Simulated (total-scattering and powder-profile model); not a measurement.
# Reading crystallite size from peak widths: Rb₂GeF₆

Rb₂GeF₆ in the trigonal space group P3̄m1, a = 5.820 Å and c = 4.790 Å. The lines were simulated for Cu Kα₁ and Kα₂ radiation with everything equal but the crystallites: large ones, ones of 100 nm and 8 nm, and ones with a microstrain of 0.4 %. The left panel shows the shape that the simulation gives one line, without its neighbours; the right one shows the widths of all lines. All widths are those of the Kα₁ line alone; the Kα₂ line beside it widens the peak that is measured.

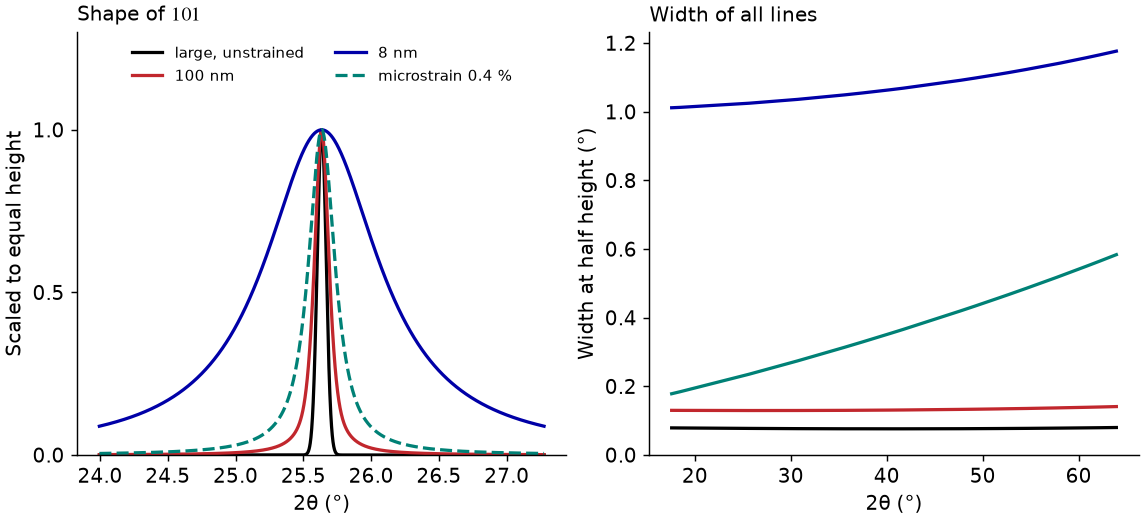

(101) at 25.6° is 0.077° wide for large, unstrained crystallites, which is the instrument's share, and 1.025° for crystallites of 8 nm. Scherrer's formula D = 0.9λ/(β cos θ), with the difference of 0.947° as β, gives 8.6 nm, close to the 8 nm put in. Microstrain, a spread of the lattice constants, broadens lines by 4ε tan θ and so acts most at high angles (0.178° to 0.584° wide over this range at 0.4 %), while the size broadens them by 1/cos θ, nearly evenly at low angles. That difference tells the two apart.
